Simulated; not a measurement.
# CH₃S+ (triplet): correlated methods under varied settings

Aim: run CH₃S+ (triplet) at one geometry under a spread of methods and options, and see what each costs and gives.

The runs use an electronic-structure code, Gaussian basis; the settings change from run to run.

19 further runs of the same task are left out: 8 that didn't finish, 11 set aside as unsound or not needed.

## Step 1: The system

The geometry is a PBE0/def2-TZVP stationary point (not a proven minimum) of the parent state, kept for this charge and spin.

5 atoms, charge 1, spin multiplicity 3.

Atoms are counted from 1 here; the program's logs count them from 0.

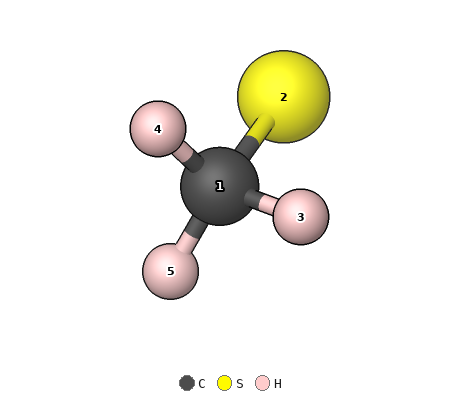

The structure; carbon dark grey, sulfur yellow, hydrogen pink; atoms are numbered from 1 in the order of the file.

## Step 2: HF/cc-pVDZ

in.yaml

```yaml
crystal:
  periodic: [false, false, false]
  atoms:
    - {symbol: C, position_ang: [-0.007272, -0.000001, 1.189056]}
    - {symbol: S, position_ang: [-0.000232, 0.000000, -0.592809]}
    - {symbol: H, position_ang: [1.043518, 0.000004, 1.502027]}
    - {symbol: H, position_ang: [-0.474742, 0.898302, 1.593877]}
    - {symbol: H, position_ang: [-0.474733, -0.898309, 1.593876]}
basis:
  gaussian: {orbitals: cc-pVDZ}
total_charge: 1
magnetization: {spin_polarized: false, initial_magnetization: 2}
hamiltonian: {xc: hf}
output: {orbitals: {seedname: orbitals}}
```

Started as:

```bash
> dft run in.yaml --threads 1 --pin off --events-out ev --progress --plain --max-ram 2393MiB
```

What it wrote:

```text
Functional definition: HF
  name "HF"
  cite "Fock, Z. Phys. 61, 126 (1930) doi:10.1007/BF01340294"
  parent pbe
  exchange = exact_x
  correlation = 0
452 factors; integrals over basis functions are off by at most 1.1e-3 eV
mean field evaluation 1: about -11884.0617 eV, gradient 2.7e1 eV
mean field evaluation 2: about -11884.1210 eV, gradient 2.7e1 eV
mean field evaluation 4: about -11886.3089 eV, gradient 3.3e0 eV
mean field evaluation 8: about -11886.3638 eV, gradient 2.1e-1 eV
mean field evaluation 16: about -11886.3642 eV, gradient 1.0e-5 eV
mean field -11886.36416095 eV, -436.8158260478 hartree, gradient 1.0e-5 eV, S^2 2.000000; 0 other end points of the search recorded, 0 dependent functions left out
reference -11886.36416095 eV, -436.8158260478 hartree; 13, 11 occupied and 34, 36 virtual orbitals, 452 factors
Total energy: -11886.36416095 eV, -436.8158260478 hartree
```

It took 0.3 s on 1 thread of Arm Neoverse V1, shared host.

## Step 3: CCSD on ROHF/cc-pVDZ

in.yaml, as its differences from that of step 2:

```diff
@@ -9,6 +9,5 @@
 basis:
-  gaussian: {orbitals: cc-pVDZ}
+  gaussian: {orbitals: cc-pVDZ, fitting: {mean_field: def2-universal-jkfit}}
 total_charge: 1
 magnetization: {spin_polarized: false, initial_magnetization: 2}
-hamiltonian: {xc: hf}
-output: {orbitals: {seedname: orbitals}}
+correlation: {method: ccsd, electrons: outside_noble_gas}
```

The command is unchanged.

What it wrote, cut to the lines that bear on the results:

```text
Functional definition: HF
  name "HF"
  cite "Fock, Z. Phys. 61, 126 (1930) doi:10.1007/BF01340294"
  parent pbe
[...]
257 factors; integrals over basis functions are off by at most 2.5e-1 eV
[...]
mean field -11886.36374384 eV, -436.8158107194 hartree, gradient 1.7e-6 eV, S^2 2.000000; 0 other end points of the search recorded, 0 dependent functions left out
6 core orbitals not correlated: weight in the atoms' cores, before any rotation towards them, 1.000 or more for the frozen orbitals, at most 0.000 for the correlated occupied ones
reference -11886.36374384 eV, -436.8158107194 hartree; 7, 5 occupied and 34, 36 virtual orbitals, 257 factors
second order -6.34839873 eV of doubles, -0.10901964 eV of singles
cycle   1  -7.14191998 eV  change   -6.8e-1 eV  update   6.4e-2
[...]
cycle   9  -7.41637110 eV  change    6.3e-6 eV  update   1.4e-5
Total energy: -11893.78011494 eV, -437.0883573303 hartree
```

Wall time 0.75 s (1 thread of Arm Neoverse V1, shared host).

From the report: correlation -7.4164 eV; T1 0.021; largest double amplitude 0.04.

## Step 4: MP2 on UHF/cc-pVDZ

in.yaml, as its differences from that of step 3:

```diff
@@ -9,5 +9,6 @@
 basis:
-  gaussian: {orbitals: cc-pVDZ, fitting: {mean_field: def2-universal-jkfit}}
+  gaussian: {orbitals: cc-pVDZ}
 total_charge: 1
-magnetization: {spin_polarized: false, initial_magnetization: 2}
-correlation: {method: ccsd, electrons: outside_noble_gas}
+magnetization: {spin_polarized: true, initial_magnetization: 2}
+correlation: {method: mp2, electrons: outside_noble_gas}
+accuracy: high
```

Same command.

What it wrote:

```text
Functional definition: HF
  name "HF"
  cite "Fock, Z. Phys. 61, 126 (1930) doi:10.1007/BF01340294"
  parent pbe
  exchange = exact_x
  correlation = 0
1056 factors; integrals over basis functions are off by at most 3.8e-9 eV
mean field evaluation 1: about -11884.1303 eV, gradient 2.0e1 eV
mean field evaluation 2: about -11884.1907 eV, gradient 2.0e1 eV
mean field evaluation 4: about -11886.4672 eV, gradient 2.2e0 eV
mean field evaluation 8: about -11886.5515 eV, gradient 6.0e-4 eV
mean field evaluation 16: about -11886.5515 eV, gradient 2.7e-8 eV
mean field -11886.55152964 eV, -436.8227117204 hartree, gradient 2.7e-8 eV, S^2 2.018198; 0 other end points of the search recorded, 0 dependent functions left out
6 core orbitals not correlated: weight in the atoms' cores, before any rotation towards them, 1.000 or more for the frozen orbitals, at most 0.000 for the correlated occupied ones
reference -11886.55152964 eV, -436.8227117204 hartree; 7, 5 occupied and 34, 36 virtual orbitals, 1056 factors
second order -6.24986239 eV of doubles, -0.00000000 eV of singles
Total energy: -11892.80139203 eV, -437.0523899269 hartree
```

Wall time 0.72 s (1 thread of Arm Neoverse V1, shared host).

From the report: ⟨S²⟩ of the determinant 2.018 (pure triplet: 2.00).

## Step 5: NEVPT2(12,7)/STO-3G

in.yaml, as its differences from that of step 4:

```diff
@@ -9,6 +9,5 @@
 basis:
-  gaussian: {orbitals: cc-pVDZ}
+  gaussian: {orbitals: STO-3G, fitting: {mean_field: def2-universal-jkfit}}
 total_charge: 1
-magnetization: {spin_polarized: true, initial_magnetization: 2}
-correlation: {method: mp2, electrons: outside_noble_gas}
-accuracy: high
+magnetization: {spin_polarized: false, initial_magnetization: 2}
+correlation: {method: sc_nevpt2, electrons: valence, active_space: {window: {electrons: 12, orbitals: 7}}}
```

Same command.

What it wrote:

```text
Functional definition: HF
  name "HF"
  cite "Fock, Z. Phys. 61, 126 (1930) doi:10.1007/BF01340294"
  parent pbe
  exchange = exact_x
  correlation = 0
257 factors; integrals over basis functions are off by at most 8.7e-3 eV
mean field evaluation 1: about -11757.5605 eV, gradient 7.5e0 eV
mean field evaluation 2: about -11757.9807 eV, gradient 2.2e0 eV
mean field evaluation 4: about -11758.0109 eV, gradient 8.7e-2 eV
mean field -11758.01094028 eV, -432.0989321891 hartree, gradient 8.6e-7 eV, S^2 2.000000; 0 other end points of the search recorded, 0 dependent functions left out
reference -11758.01094028 eV, -432.0989321891 hartree; 13, 11 occupied and 4, 6 virtual orbitals, 257 factors
state -11758.01337691 eV, -432.0990217338 hartree
state -11758.01337691 eV, -432.0990217338 hartree; corrected -11759.49760329 eV, -432.1535660472 hartree
Total energy: -11759.49760329 eV, -432.1535660472 hartree
```

Run time: 0.12 s. Hardware: 1 thread of Arm Neoverse V1, shared host.

From the report: 20 determinants; active occupations 2.00, 2.00, 2.00, 2.00, 2.00, 1.00, 1.00.

## Step 6: CASCI(12,7)/STO-3G

in.yaml, as its differences from that of step 5:

```diff
@@ -9,5 +9,5 @@
 basis:
-  gaussian: {orbitals: STO-3G, fitting: {mean_field: def2-universal-jkfit}}
+  gaussian: {orbitals: STO-3G}
 total_charge: 1
 magnetization: {spin_polarized: false, initial_magnetization: 2}
-correlation: {method: sc_nevpt2, electrons: valence, active_space: {window: {electrons: 12, orbitals: 7}}}
+correlation: {active_space: {window: {electrons: 12, orbitals: 7}, fixed_orbitals: true}}
```

The command is unchanged.

What it wrote:

```text
Functional definition: HF
  name "HF"
  cite "Fock, Z. Phys. 61, 126 (1930) doi:10.1007/BF01340294"
  parent pbe
  exchange = exact_x
  correlation = 0
203 factors; integrals over basis functions are off by at most 1.7e-5 eV
mean field evaluation 1: about -11757.5063 eV, gradient 7.5e0 eV
mean field evaluation 2: about -11757.5525 eV, gradient 7.5e0 eV
mean field evaluation 4: about -11758.0015 eV, gradient 3.6e-1 eV
mean field evaluation 8: about -11758.0023 eV, gradient 1.7e-6 eV
mean field -11758.00227297 eV, -432.0986136715 hartree, gradient 2.5e-6 eV, S^2 2.000000; 0 other end points of the search recorded, 0 dependent functions left out
reference -11758.00227297 eV, -432.0986136715 hartree; 13, 11 occupied and 4, 6 virtual orbitals, 203 factors
state -11758.00469247 eV, -432.0987025863 hartree
Total energy: -11758.00469247 eV, -432.0987025863 hartree
```

It took 0.09 s on 1 thread of Arm Neoverse V1, shared host.

From the report: 20 determinants; active occupations 2.00, 2.00, 2.00, 2.00, 2.00, 1.00, 1.00.

## Step 7: CCSD(T) on ROHF/STO-3G

in.yaml, as its differences from that of step 6:

```diff
@@ -12,2 +12,3 @@
 magnetization: {spin_polarized: false, initial_magnetization: 2}
-correlation: {active_space: {window: {electrons: 12, orbitals: 7}, fixed_orbitals: true}}
+correlation: {method: ccsd_t, electrons: outside_noble_gas}
+output: {forces: true}
```

The command is unchanged.

What it wrote, cut to the lines that bear on the results:

```text
Functional definition: HF
  name "HF"
  cite "Fock, Z. Phys. 61, 126 (1930) doi:10.1007/BF01340294"
  parent pbe
[...]
203 factors; integrals over basis functions are off by at most 1.7e-5 eV
[...]
mean field -11758.00227297 eV, -432.0986136715 hartree, gradient 2.5e-6 eV, S^2 2.000000; 0 other end points of the search recorded, 0 dependent functions left out
6 core orbitals not correlated: weight in the atoms' cores, before any rotation towards them, 1.000 or more for the frozen orbitals, at most 0.000 for the correlated occupied ones
reference -11758.00227297 eV, -432.0986136715 hartree; 7, 5 occupied and 4, 6 virtual orbitals, 203 factors
second order -1.75529164 eV of doubles, -0.04024130 eV of singles
cycle   1  -2.20964336 eV  change   -4.1e-1 eV  update   5.2e-2
[...]
cycle  11  -2.44856032 eV  change   -2.4e-7 eV  update   7.9e-7
perturbative correction -0.01398964 eV, -0.0005141100 hartree
[...]
Total energy: -11760.46482293 eV, -432.1891107134 hartree
Atom 0 at    -0.007272    -0.000001     1.189056 Å, force     0.692935     0.000003     0.769219 eV/Å
Atom 1 at    -0.000232     0.000000    -0.592809 Å, force    -0.237059    -0.000000    -1.429658 eV/Å
Atom 2 at     1.043518     0.000004     1.502027 Å, force     0.888505     0.000004     0.312899 eV/Å
Atom 3 at    -0.474742     0.898302     1.593877 Å, force    -0.672195     0.876266     0.173770 eV/Å
Atom 4 at    -0.474733    -0.898309     1.593876 Å, force    -0.672186    -0.876273     0.173769 eV/Å
Dipole moment:     0.003502     0.000000    -0.044085 e Å
```

Wall time 0.36 s (1 thread of Arm Neoverse V1, shared host).

From the report: correlation -2.4625 eV; T1 0.015; largest double amplitude 0.09.

## Step 8: All runs side by side

Where basis and cores are those of an earlier UCCSDT(Q)/cc-pVDZ run (-11894.0103 eV), and the state is the same kind, the miss against it is given.

```
                 level         correlated  functions  energy (eV)  from UCCSDT(Q) (meV)    time
            HF/cc-pVDZ                            47  -11886.3642                7646.1   0.3 s
  CCSD on ROHF/cc-pVDZ  outside noble gas         47  -11893.7801                 230.2  0.75 s
    MP2 on UHF/cc-pVDZ  outside noble gas         47  -11892.8014                1208.9  0.72 s
   NEVPT2(12,7)/STO-3G            valence         17  -11759.4976                        0.12 s
    CASCI(12,7)/STO-3G                            17  -11758.0047                        0.09 s
CCSD(T) on ROHF/STO-3G  outside noble gas         17  -11760.4648                        0.36 s
```

## Step 9: Results

```
quantity                         value
    runs                             6
quickest    CASCI(12,7)/STO-3G, 0.09 s
 slowest  CCSD on ROHF/cc-pVDZ, 0.75 s
```

**Reading.** Total energies in different bases, with other cores or another treatment of relativity can't be set against each other. CCSD on ROHF/cc-pVDZ took 8 times as long as CASCI(12,7)/STO-3G; the jobs differ in more than the method. Among the correlated runs with a miss given, it spans +230 to +1209 meV. Hartree-Fock, CASSCF and CASCI lack dynamic correlation by design.
